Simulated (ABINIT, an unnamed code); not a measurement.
# Quasiparticle gap of Sr2GaSbO6 (I4/m) in ABINIT, part 2 of 3

Wanted: ground state, empty states, screening and self-energy for Sr2GaSbO6 (I4/m).

ABINIT 10.8.3; LDA and many-body steps on it, plane waves. Known limits of the many-body steps: not at the basis limit; no spin-orbit coupling; coarse k mesh.

So far. Step 2 (Ground state): The gap is indirect, with the least direct gap 0.001 eV higher.

### 3. Bands along the symmetry lines

Level of this step: DFT, LDA, plane waves, norm-conserving pseudopotentials (ABINIT).

The cheap functional maps the bands first; the places of the edges decide which points the dearer methods must see.

Contents of run.abi:

```
acell 3*1.0 Angstrom
rprim 
  -2.797294000000 2.797294000000 4.052986000000
  2.797294000000 -2.797294000000 4.052986000000
  2.797294000000 2.797294000000 -4.052986000000
ntypat 4
znucl 38 31 51 8
natom 10
typat 1 1 2 3 4 4 4 4 4 4
xred 
  0.750000000000 0.250000000000 0.500000000000
  0.250000000000 0.750000000000 0.500000000000
  0.000000000000 0.000000000000 0.000000000000
  0.500000000000 0.500000000000 0.000000000000
  0.791948000000 0.708613000000 0.500561000000
  0.291387000000 0.791948000000 0.083333333333
  0.708613000000 0.208052000000 0.916666666667
  0.208052000000 0.291387000000 0.499439000000
  0.747908000000 0.747908000000 0.000000000000
  0.252092000000 0.252092000000 0.000000000000
pp_dirpath "pseudos"
pseudos "Sr.upf, Ga.upf, Sb.upf, O.upf"
ecut 45
iscf -2
irdden 1
kptopt 0
nkpt 40
kpt 
  0.00000000 0.00000000 0.00000000
  0.00000000 0.00000000 0.12500000
  0.00000000 0.00000000 0.25000000
  0.00000000 0.00000000 0.37500000
  0.00000000 0.00000000 0.50000000
  0.06250000 0.06250000 0.43750000
  0.12500000 0.12500000 0.37500000
  0.18750000 0.18750000 0.31250000
  0.25000000 0.25000000 0.25000000
  0.18750000 0.31250000 0.18750000
  0.12500000 0.37500000 0.12500000
  0.06250000 0.43750000 0.06250000
  0.00000000 0.50000000 0.00000000
  0.00000000 0.37500000 0.00000000
  0.00000000 0.25000000 0.00000000
  0.00000000 0.12500000 0.00000000
  0.00000000 0.00000000 0.00000000
  0.12500000 0.12500000 -0.12500000
  0.25000000 0.25000000 -0.25000000
  0.37500000 0.37500000 -0.37500000
  0.50000000 0.50000000 -0.50000000
  0.46727187 0.53272813 -0.46727187
  0.43454373 0.56545627 -0.43454373
  0.40181559 0.59818441 -0.40181559
  0.36908746 0.63091254 -0.36908746
  -0.36908746 0.36908746 0.36908746
  -0.27681559 0.27681559 0.27681559
  -0.18454373 0.18454373 0.18454373
  -0.09227187 0.09227187 0.09227187
  0.00000000 0.00000000 0.00000000
  0.00000000 0.00000000 0.50000000
  -0.05954373 0.05954373 0.50000000
  -0.11908746 0.11908746 0.50000000
  -0.17863119 0.17863119 0.50000000
  -0.23817492 0.23817492 0.50000000
  0.50000000 0.50000000 -0.23817492
  0.50000000 0.50000000 -0.30363119
  0.50000000 0.50000000 -0.36908746
  0.50000000 0.50000000 -0.43454373
  0.50000000 0.50000000 -0.50000000
istwfk *1
nband 57
nbdbuf 2
tolwfr 1e-08
nstep 40
prtwf 0
prtvol 0
indata_prefix "in"
outdata_prefix "out"
tmpdata_prefix "tmp"
```

The run is started by

```sh
$ OMP_NUM_THREADS=1 mpirun -n 16 abinit run.abi > log
```

Numbers of over 12 decimals in the logs are rounded to 6 here.

Log:

```text
.Version 10.8.3 of ABINIT. v10.8.2 released Aug 2026.

 Symmetries : space group I4/m (# 87); Bravais tI (body-center tetrag.)
[... echo of the input left out ...]
== DATASET  1 ==================================================================
-   mpi_nproc: 16, omp_nthreads: 1 (-1 if OMP is not activated)
-    --> not optimal distribution: autoparal keyword recommended in input file <--

--- !DatasetInfo
iteration_state: {dtset: 1, }
dimensions: {natom: 10, nkpt: 40, mband: 57, nsppol: 1, nspinor: 1, nspden: 1, mpw: 12386, }
cutoff_energies: {ecut:  45.0, pawecutdg:  -1.0, }
electrons: {nelect:   1.00000000E+02, charge:   0.00000000E+00, occopt:   1.00000000E+00, tsmear:   1.00000000E-02, }

 Real(R)+Recip(G) space primitive vectors, cartesian coordinates (Bohr,Bohr^-1):
 R(1)= -5.2861196  5.2861196  7.6590335  G(1)=  0.0000000  0.0945873  0.0652824
 R(2)=  5.2861196 -5.2861196  7.6590335  G(2)=  0.0945873  0.0000000  0.0652824
 R(3)=  5.2861196  5.2861196 -7.6590335  G(3)=  0.0945873  0.0945873  0.0000000
 Unit cell volume ucvol=  8.5606733E+02 bohr^3
 Angles (23,13,12)=  1.20804580E+02  1.20804580E+02  8.86119861E+01 degrees

 getcut: wavevector=  0.0000  0.0000  0.0000  ngfft=  72  72  72
         ecut(hartree)=     45.000   => boxcut(ratio)=   2.22822

 getcut : COMMENT -
  Note that boxcut > 2.2 ; recall that boxcut=Gcut(box)/Gcut(sphere) = 2
  is sufficient for exact treatment of convolution.
  Such a large boxcut is a waste : you could raise ecut
  e.g. ecut=   55.855832 Hartrees makes boxcut=2

--- Pseudopotential description ------------------------------------------------
- Sr Generated using ONCVPSP code by D. R. Hamann
- 38.00000  10.00000  180309                  znucl, zion, pspdat
12 -1012 2 -1 1812                            pspcod,pspxc,lmax,lloc,mmax
     nproj     2     2     2
  pspatm : epsatm=   12.22067766
         --- l  ekb(1:nproj) -->
             0   10.067142    1.054393
             1    7.520551    1.675795
             2    4.085003    0.971115
 pspatm: atomic psp has been read  and splines computed

- Ga Generated using ONCVPSP code by D. R. Hamann
- 31.00000  21.00000  180309                  znucl, zion, pspdat
12 -1012 2 -1 1858                            pspcod,pspxc,lmax,lloc,mmax
     nproj     2     2     2
  pspatm : epsatm=   21.89818218
         --- l  ekb(1:nproj) -->
[...]
pspatm: atomic psp has been read  and splines computed

- Sb Generated using ONCVPSP code by D. R. Hamann
- 51.00000  23.00000  180309                  znucl, zion, pspdat
12 -1012 2 -1 1416                            pspcod,pspxc,lmax,lloc,mmax
     nproj     2     2     2
  pspatm : epsatm=   28.31692806
         --- l  ekb(1:nproj) -->
[...]
pspatm: atomic psp has been read  and splines computed

- O Generated using ONCVPSP code by D. R. Hamann
-  8.00000   6.00000  201201                  znucl, zion, pspdat
[...]
1.9873E-01  2.2752E-01  3.9279E-01  4.8055E-01  4.8389E-01  4.8965E-01
[...]
--- !ResultsGS
iteration_state: {dtset: 1, }
comment   : Summary of ground state results
lattice_vectors:
- [ -5.2861196,   5.2861196,   7.6590335, ]
- [  5.2861196,  -5.2861196,   7.6590335, ]
- [  5.2861196,   5.2861196,  -7.6590335, ]
lattice_lengths: [  10.70266,   10.70266,   10.70266, ]
lattice_angles: [120.805, 120.805,  88.612, ] # degrees, (23, 13, 12)
lattice_volume:   8.5606733E+02
convergence: {deltae:  0.000E+00, res2:  0.000E+00, residm:  9.963E-09, diffor:  0.000E+00, }
etotal    :  -6.68812664E+02
entropy   :   0.00000000E+00
fermie    :   2.28901641E-01
cartesian_stress_tensor: null
pressure_GPa: null
xred      :
- [  7.5000E-01,   2.5000E-01,   5.0000E-01, Sr]
- [  2.5000E-01,   7.5000E-01,   5.0000E-01, Sr]
- [  0.0000E+00,   0.0000E+00,   0.0000E+00, Ga]
- [  5.0000E-01,   5.0000E-01,   0.0000E+00, Sb]
- [  7.9195E-01,   7.0861E-01,   5.0056E-01,  O]
- [  2.9139E-01,   7.9195E-01,   8.3334E-02,  O]
- [  7.0861E-01,   2.0805E-01,   9.1667E-01,  O]
- [  2.0805E-01,   2.9139E-01,   4.9944E-01,  O]
- [  7.4791E-01,   7.4791E-01,   0.0000E+00,  O]
- [  2.5209E-01,   2.5209E-01,   0.0000E+00,  O]
cartesian_forces: null
force_length_stats: {min: null, max: null, mean: null, }

 Integrated electronic density in atomic spheres:
 ------------------------------------------------
 Atom  Sphere_radius  Integrated_density
[...]
================================================================================

 ----iterations are completed or convergence reached----

 Mean square residual over all n,k,spin=   52.881E-10; max=  99.632E-10
 reduced coordinates (array xred) for   10 atoms
[...]
0.747908000000      0.747908000000      0.000000000000
       0.252092000000      0.252092000000      0.000000000000

 cartesian coordinates (angstrom) at end:
    1      0.000000     2.797294     2.026493
    2      2.797294    -0.000000     2.026493
    3      0.000000     0.000000     0.000000
[...]
9     -0.000000     0.000000     6.062521
   10     -0.000000     0.000000     2.043451
 length scales=  1.889726125908  1.889726125908  1.889726125908 bohr
              =  1.000000000000  1.000000000000  1.000000000000 angstroms
 prteigrs : about to open file out_EIG
 Eigenvalues (hartree) for nkpt=  40  k points:
 kpt#   1, nband= 57, wtk=  1.00000, kpt=  0.0000  0.0000  0.0000 (reduced coord)
[...]
kpt#   2, nband= 57, wtk=  1.00000, kpt=  0.0000  0.0000  0.1250 (reduced coord)
[...]
kpt#   3, nband= 57, wtk=  1.00000, kpt=  0.0000  0.0000  0.2500 (reduced coord)
[...]
kpt#  39, nband= 57, wtk=  1.00000, kpt=  0.5000  0.5000 -0.4345 (reduced coord)
[...]
0.53020
 kpt#  40, nband= 57, wtk=  1.00000, kpt=  0.5000  0.5000 -0.5000 (reduced coord)
[...]
0.16144    0.17132    0.17132    0.17138    0.18736    0.18736    0.18937    0.19873
   0.19873    0.22752    0.39279    0.48055    0.48389    0.48965    0.52746    0.52764
   0.52805

== END DATASET(S) ==============================================================
================================================================================

 -outvars: echo values of variables after computation  --------
            nband          57
             nkpt          40
          spgroup          87
 [... the other variables as echoed above ...]

 Calculation completed.
```

Numbers from this step:

```yaml
gap: 1.184 eV
k_of_the_valence_top: 0, 0, 0.125
k_of_the_conduction_bottom: 0, 0, 0
least_direct_gap: 1.186 eV
```

The gap is 1.184 eV, −0.002 eV from the run before at this level.

Electronic bands along the path, in eV, zero at the top of the highest filled band:

| point | band 47 | band 48 | band 49 | band 50 | band 51 | band 52 | band 53 | band 54 |
| --- | --- | --- | --- | --- | --- | --- | --- | --- |
| Γ | -0.60 | -0.60 | 0.00 | 0.00 | 1.18 | 5.42 | 5.67 | 5.79 |
| X | -1.10 | -1.07 | -0.85 | -0.02 | 4.28 | 7.10 | 7.15 | 7.37 |
| P | -1.06 | -0.91 | -0.48 | -0.48 | 4.53 | 5.91 | 7.57 | 7.57 |
| N | -0.59 | -0.56 | -0.49 | -0.39 | 3.74 | 4.76 | 7.07 | 7.18 |
| Γ | -0.60 | -0.60 | 0.00 | 0.00 | 1.18 | 5.42 | 5.67 | 5.79 |
| M | -1.08 | -0.82 | -0.82 | -0.04 | 4.46 | 6.85 | 6.94 | 7.09 |
| S | -1.01 | -0.76 | -0.72 | -0.21 | 4.54 | 5.90 | 7.15 | 7.19 |
| jump to S0 | -1.01 | -0.76 | -0.72 | -0.21 | 4.54 | 5.90 | 7.15 | 7.19 |
| Γ | -0.60 | -0.60 | 0.00 | 0.00 | 1.18 | 5.42 | 5.67 | 5.79 |
| jump to X | -1.10 | -1.07 | -0.85 | -0.02 | 4.28 | 7.10 | 7.15 | 7.37 |
| R | -1.02 | -0.96 | -0.48 | -0.40 | 4.60 | 5.97 | 7.34 | 7.55 |
| jump to G | -1.02 | -0.96 | -0.48 | -0.40 | 4.60 | 5.97 | 7.34 | 7.55 |
| M | -1.08 | -0.82 | -0.82 | -0.04 | 4.46 | 6.85 | 6.94 | 7.09 |

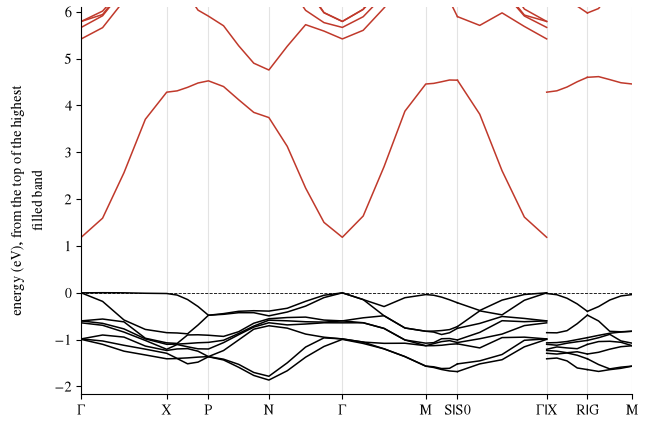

Electronic bands along the path; lines of filled and empty bands in two colours.

### 4. Empty states on the mesh, 2×2×2 mesh, 280 bands

The sums over transitions need many empty states on a uniform mesh; this step solves for them.

Contents of run.abi:

```
acell 3*1.0 Angstrom
rprim 
  -2.797294000000 2.797294000000 4.052986000000
  2.797294000000 -2.797294000000 4.052986000000
  2.797294000000 2.797294000000 -4.052986000000
ntypat 4
znucl 38 31 51 8
natom 10
typat 1 1 2 3 4 4 4 4 4 4
xred 
  0.750000000000 0.250000000000 0.500000000000
  0.250000000000 0.750000000000 0.500000000000
  0.000000000000 0.000000000000 0.000000000000
  0.500000000000 0.500000000000 0.000000000000
  0.791948000000 0.708613000000 0.500561000000
  0.291387000000 0.791948000000 0.083333333333
  0.708613000000 0.208052000000 0.916666666667
  0.208052000000 0.291387000000 0.499439000000
  0.747908000000 0.747908000000 0.000000000000
  0.252092000000 0.252092000000 0.000000000000
pp_dirpath "pseudos"
pseudos "Sr.upf, Ga.upf, Sb.upf, O.upf"
ecut 45
ngkpt 2 2 2
nshiftk 1
shiftk 0 0 0
kptopt 1
chksymbreak 0
iscf -2
irdden 1
istwfk *1
nband 280
nbdbuf 24
tolwfr 1e-09
nstep 60
prtvol 0
indata_prefix "in"
outdata_prefix "out"
tmpdata_prefix "tmp"
```

The run is started by

```sh
$ OMP_NUM_THREADS=4 mpirun -n 4 abinit run.abi > log
```

Log:

```text
.Version 10.8.3 of ABINIT. v10.8.2 released Aug 2026.

 Symmetries : space group I4/m (# 87); Bravais tI (body-center tetrag.)
[... echo of the input left out ...]
== DATASET  1 ==================================================================
-   mpi_nproc: 4, omp_nthreads: 4 (-1 if OMP is not activated)

--- !DatasetInfo
iteration_state: {dtset: 1, }
dimensions: {natom: 10, nkpt: 4, mband: 280, nsppol: 1, nspinor: 1, nspden: 1, mpw: 12386, }
cutoff_energies: {ecut:  45.0, pawecutdg:  -1.0, }
electrons: {nelect:   1.00000000E+02, charge:   0.00000000E+00, occopt:   1.00000000E+00, tsmear:   1.00000000E-02, }

 Real(R)+Recip(G) space primitive vectors, cartesian coordinates (Bohr,Bohr^-1):
 R(1)= -5.2861196  5.2861196  7.6590335  G(1)=  0.0000000  0.0945873  0.0652824
 R(2)=  5.2861196 -5.2861196  7.6590335  G(2)=  0.0945873  0.0000000  0.0652824
 R(3)=  5.2861196  5.2861196 -7.6590335  G(3)=  0.0945873  0.0945873  0.0000000
 Unit cell volume ucvol=  8.5606733E+02 bohr^3
 Angles (23,13,12)=  1.20804580E+02  1.20804580E+02  8.86119861E+01 degrees

 getcut: wavevector=  0.0000  0.0000  0.0000  ngfft=  72  72  72
         ecut(hartree)=     45.000   => boxcut(ratio)=   2.22822

 getcut : COMMENT -
  Note that boxcut > 2.2 ; recall that boxcut=Gcut(box)/Gcut(sphere) = 2
  is sufficient for exact treatment of convolution.
  Such a large boxcut is a waste : you could raise ecut
  e.g. ecut=   55.855832 Hartrees makes boxcut=2

--- Pseudopotential description ------------------------------------------------
- Sr Generated using ONCVPSP code by D. R. Hamann
- 38.00000  10.00000  180309                  znucl, zion, pspdat
12 -1012 2 -1 1812                            pspcod,pspxc,lmax,lloc,mmax
     nproj     2     2     2
  pspatm : epsatm=   12.22067766
         --- l  ekb(1:nproj) -->
             0   10.067142    1.054393
             1    7.520551    1.675795
             2    4.085003    0.971115
 pspatm: atomic psp has been read  and splines computed

- Ga Generated using ONCVPSP code by D. R. Hamann
- 31.00000  21.00000  180309                  znucl, zion, pspdat
12 -1012 2 -1 1858                            pspcod,pspxc,lmax,lloc,mmax
     nproj     2     2     2
  pspatm : epsatm=   21.89818218
         --- l  ekb(1:nproj) -->
[...]
pspatm: atomic psp has been read  and splines computed

- Sb Generated using ONCVPSP code by D. R. Hamann
- 51.00000  23.00000  180309                  znucl, zion, pspdat
12 -1012 2 -1 1416                            pspcod,pspxc,lmax,lloc,mmax
     nproj     2     2     2
  pspatm : epsatm=   28.31692806
         --- l  ekb(1:nproj) -->
[...]
pspatm: atomic psp has been read  and splines computed

- O Generated using ONCVPSP code by D. R. Hamann
-  8.00000   6.00000  201201                  znucl, zion, pspdat
12 -1012 2 -1 926                             pspcod,pspxc,lmax,lloc,mmax
[...]
-5.0312E+00 -4.9627E+00 -3.3085E+00 -3.3085E+00 -3.3085E+00 -3.1678E+00
 -3.1670E+00 -3.1670E+00 -9.5282E-01 -9.5088E-01 -8.1722E-01 -8.1708E-01
 -8.1023E-01 -8.1023E-01 -8.1019E-01 -4.3609E-01 -3.7542E-01 -3.7542E-01
[...]
2.9240E+00  2.9274E+00  2.9274E+00  2.9423E+00  2.9471E+00  2.9694E+00
  2.9694E+00  2.9744E+00  2.9748E+00  3.0160E+00  3.0198E+00  3.0200E+00
  3.0202E+00  3.0353E+00  3.0383E+00  3.0569E+00
 prteigrs : prtvol=0 or 1, do not print more k-points.

--- !ResultsGS
iteration_state: {dtset: 1, }
comment   : Summary of ground state results
lattice_vectors:
- [ -5.2861196,   5.2861196,   7.6590335, ]
- [  5.2861196,  -5.2861196,   7.6590335, ]
- [  5.2861196,   5.2861196,  -7.6590335, ]
lattice_lengths: [  10.70266,   10.70266,   10.70266, ]
lattice_angles: [120.805, 120.805,  88.612, ] # degrees, (23, 13, 12)
lattice_volume:   8.5606733E+02
convergence: {deltae:  0.000E+00, res2:  0.000E+00, residm:  9.960E-10, diffor:  0.000E+00, }
etotal    :  -6.68812664E+02
entropy   :   0.00000000E+00
fermie    :   2.28901641E-01
cartesian_stress_tensor: null
pressure_GPa: null
xred      :
- [  7.5000E-01,   2.5000E-01,   5.0000E-01, Sr]
- [  2.5000E-01,   7.5000E-01,   5.0000E-01, Sr]
- [  0.0000E+00,   0.0000E+00,   0.0000E+00, Ga]
- [  5.0000E-01,   5.0000E-01,   0.0000E+00, Sb]
- [  7.9195E-01,   7.0861E-01,   5.0056E-01,  O]
- [  2.9139E-01,   7.9195E-01,   8.3334E-02,  O]
- [  7.0861E-01,   2.0805E-01,   9.1667E-01,  O]
- [  2.0805E-01,   2.9139E-01,   4.9944E-01,  O]
- [  7.4791E-01,   7.4791E-01,   0.0000E+00,  O]
- [  2.5209E-01,   2.5209E-01,   0.0000E+00,  O]
cartesian_forces: null
force_length_stats: {min: null, max: null, mean: null, }

 Integrated electronic density in atomic spheres:
 ------------------------------------------------
 Atom  Sphere_radius  Integrated_density
[...]
================================================================================

 ----iterations are completed or convergence reached----

 Mean square residual over all n,k,spin=   47.965E-11; max=  99.604E-11
 reduced coordinates (array xred) for   10 atoms
[...]
0.747908000000      0.747908000000      0.000000000000
       0.252092000000      0.252092000000      0.000000000000

 cartesian coordinates (angstrom) at end:
    1      0.000000     2.797294     2.026493
    2      2.797294    -0.000000     2.026493
[...]
9     -0.000000     0.000000     6.062521
   10     -0.000000     0.000000     2.043451
 length scales=  1.889726125908  1.889726125908  1.889726125908 bohr
              =  1.000000000000  1.000000000000  1.000000000000 angstroms
 prteigrs : about to open file out_EIG
 Eigenvalues (hartree) for nkpt=   4  k points:
 kpt#   1, nband=280, wtk=  0.12500, kpt=  0.0000  0.0000  0.0000 (reduced coord)
[...]
2.92403    2.92738    2.92738    2.94233    2.94710    2.96939    2.96940    2.97439
   2.97478    3.01596    3.01983    3.02001    3.02020    3.03534    3.03829    3.05687
 prteigrs : prtvol=0 or 1, do not print more k-points.

== END DATASET(S) ==============================================================
================================================================================

 -outvars: echo values of variables after computation  --------
            nband         280
             nkpt           4
          spgroup          87
 [... the other variables as echoed above ...]

 Calculation completed.
```

This step gave:

| Quantity | Value |
| --- | --- |
| gap | 1.186 eV |
| k of the valence top | 0, 0, 0 |
| k of the conduction bottom | 0, 0, 0 |
| least direct gap | 1.186 eV |
| k points computed | 4 |
| lowest point of the top converged band, above the valence top | 71.7300 eV |

On this mesh the gap is 1.186 eV.

### 5. Screening, 2×2×2 mesh, 256 bands, screening to 176.9 eV

The RPA dielectric matrix is built and inverted for each q.

This step: RPA screening on LDA, plane waves, norm-conserving pseudopotentials.

run.abi: that of step 4 with these lines changed.

```diff
@@ -28,10 +28,11 @@
 chksymbreak 0
-iscf -2
-irdden 1
 istwfk *1
-nband 280
-nbdbuf 24
-tolwfr 1e-09
-nstep 60
-prtvol 0
+occopt 1
+irdwfk 1
+optdriver 3
+nband 256
+ecuteps 6.5
+inclvkb 2
+awtr 1
+symchi 1
 indata_prefix "in"
```

The run is started by

```sh
$ OMP_NUM_THREADS=1 mpirun -n 16 abinit run.abi > log
```

Log:

```text
.Version 10.8.3 of ABINIT. v10.8.2 released Aug 2026.

 Symmetries : space group I4/m (# 87); Bravais tI (body-center tetrag.)
[... echo of the input left out ...]
== DATASET  1 ==================================================================
-   mpi_nproc: 16, omp_nthreads: 1 (-1 if OMP is not activated)

--- !DatasetInfo
iteration_state: {dtset: 1, }
dimensions: {natom: 10, nkpt: 4, mband: 256, nsppol: 1, nspinor: 1, nspden: 1, mpw: 12386, }
cutoff_energies: {ecut:  45.0, pawecutdg:  -1.0, }
electrons: {nelect:   1.00000000E+02, charge:   0.00000000E+00, occopt:   1.00000000E+00, tsmear:   1.00000000E-02, }

 SCREENING: Calculation of the susceptibility and dielectric matrices

 Based on a program developped by R.W. Godby, V. Olevano, G. Onida, and L. Reining.
 Incorporated in ABINIT by V. Olevano, G.-M. Rignanese, and M. Torrent.
.Using double precision arithmetic ; gwpc =  8

[... cell and pseudopotentials left out ...]
--------------------------------------------------------------------------------

 ==== K-mesh for the wavefunctions ====
 Number of points in the irreducible wedge :     4
[... list of points left out ...]
 Together with  8 symmetry operations and time-reversal symmetry
 yields     8 points in the full Brillouin Zone.

 ==== Q-mesh for the screening function ====
 Number of points in the irreducible wedge :     4
[... list of points left out ...]
 Together with  8 symmetry operations and time-reversal symmetry
 yields     8 points in the full Brillouin Zone.

 setmesh: FFT mesh size selected  =    72x   72x   72
          total number of points  =       373248

 vcoul_init : cutoff-mode = AUXILIARY_FUNCTION
 q-points for optical limit:   1
     1)      0.000010    0.000020    0.000030

- screening: taking advantage of time-reversal symmetry
- Maximum band index for partially occupied states nbvw = 50
- Remaining bands to be divided among processors   nbcw = 206
- Number of bands treated by each node ~12

 Number of electrons calculated from density =  100.0000; Expected =  100.0000
 average of density, n =  0.116813
 r_s =    1.2690
 omega_plasma =   32.9687 [eV]

 calculating chi0 at frequencies [eV] :
  1    0.000000E+00    0.000000E+00
  2    0.000000E+00    3.296869E+01

--------------------------------------------------------------------------------
  q-point number  1        q = ( 0.000000, 0.000000, 0.000000) [r.l.u.]
--------------------------------------------------------------------------------
[... chi0 elements left out ...]
 For q-point:  0.000010 0.000020 0.000030
  dielectric constant =   6.1469
  dielectric constant without local fields =   6.7184

  Average fulfillment of the sum rule on Im[epsilon] for q-point    1 :     55.79  [%]
[... wings left out ...]
  q-point number  2        q = ( 0.500000, 0.000000, 0.000000) [r.l.u.]
--------------------------------------------------------------------------------
[... chi0 elements left out ...]
  Average fulfillment of the sum rule on Im[epsilon] for q-point    2 :     60.08  [%]

 [... 2 further q-points ...]
```

Numbers from this step:

* ε∞ with local fields, on this mesh, along the program's q direction: 6.147
* the same without local fields: 6.718
* plasma frequency: 32.97 eV
* plane waves in the screening matrix: 661

Local fields lower ε∞ by 9 %. On a Γ-centred mesh this coarse the value itself is usually too large, while a short band sum pulls it down.

(Continued in part 3 of 3.)

[Paths, hosts, dates, memory and timing lines, banners, echoed tables and standing remarks are left out of the program output.]

[Logs are printed without paths, hosts, clocks, repeated set-up lines and the standing remarks that a program may print on its own settings, such as how far it seeks lower states.]

[Runs of the session that timed out or met a known fault of the program may be left out.]

[Hosts, paths, dates, database ids (printed as entryN), source tags and the programs' standing remarks are cut or masked in the printed files.]

[G0W0 gaps are taken among the corrected bands and points alone; a level outside them can change the order at an edge.]

[Where the unnamed code stands beside ABINIT at settings called matched, ABINIT's density can come from a denser mesh and the files from another edition; pairs whose starting gaps differed by over 0.03 eV were left out, so agreement reads better than it is.]
